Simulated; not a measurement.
# SrMoO₄ seen along its three axes

SrMoO₄, tetragonal, space group I4₁/a (No. 88), with a = 5.317 Å and c = 11.640 Å. This is the relaxed structure, by LDA.

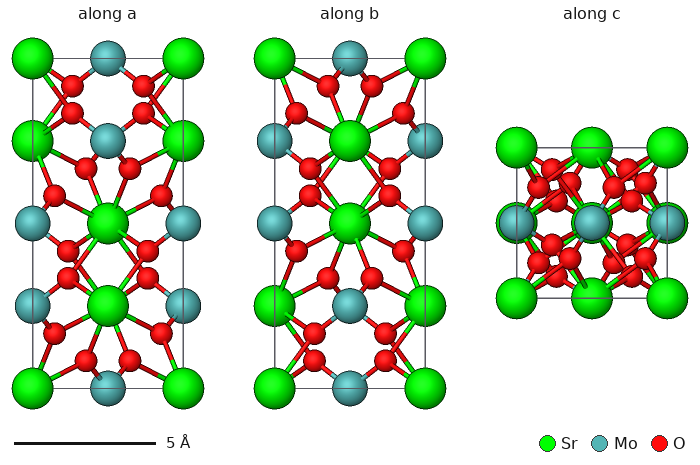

Down c the outline of the cell is a square, 5.32 Å on a side. The other two views show the cell's height c = 11.64 Å.

Atoms that lie behind one another merge in such a view: the 39 balls drawn show at 31 places down a, 31 places down b and 25 places down c.

Measured cost: 25 s on 4 threads of Arm Neoverse V1, shared host (cell relaxation, LDA, SrMoO4, 12 atoms, k-mesh 5×5×5, cutoff 420 eV).
